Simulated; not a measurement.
# BaC₂: infrared and Raman lines

BaC₂, tetragonal, space group I4/mmm (No. 139); a = 4.261 Å and c = 7.122 Å. The modes were computed with LDA by linear response. Each line is drawn with a width of 8 cm⁻¹, chosen for the plot; the lines are those of transverse modes, and the longitudinal ones of polar modes lie higher.

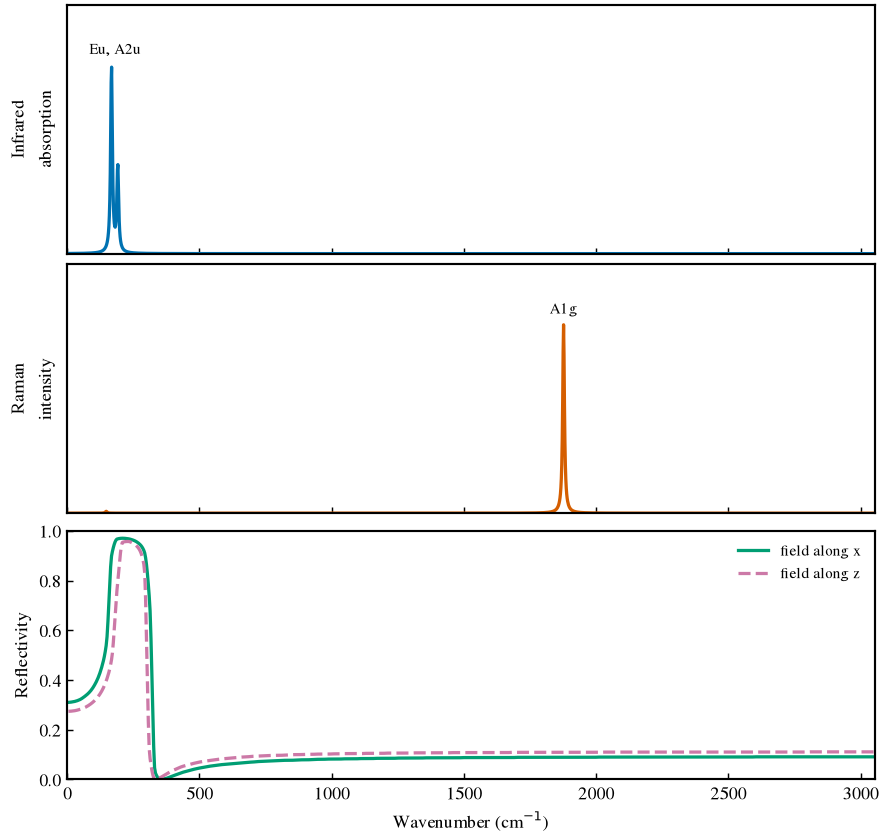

**At which wavenumber is the strongest infrared line?** 167.6 cm⁻¹.

**How many lines does the infrared spectrum show, counting those above 3 % of the strongest?** Two, although there are 6 optical modes at the zone centre.

**Is there a mode that shows in both spectra, and what does that say about the crystal?** No. That fits a crystal with a centre of inversion.

| frequency (cm⁻¹) | modes | symmetry | infrared (strongest = 100) | Raman (strongest = 100) |
| --- | --- | --- | --- | --- |
| 147.3 | 2 | Eg | 0 | 1.0 |
| 167.6 | 2 | Eu | 100 | 0 |
| 191.3 | 1 | A2u | 46 | 0 |
| 1877.0 | 1 | A1g | 0 | 100 |

With the field along x more than 80 % of the light is reflected from about 165 to 305 cm⁻¹: the reststrahlen band. The reflectivity treats each mode as an oscillator whose damping is assumed to be 2 % of its frequency.

The run says nothing on whether this crystal structure is the stable one.

Cost of the run (DFPT phonons and Raman tensors, LDA, BaC2, 3 atoms, k-mesh 8×8×8, cutoff 1006.8 eV): 1.8 min of wall time on 8 threads of Arm Neoverse V1, shared host.
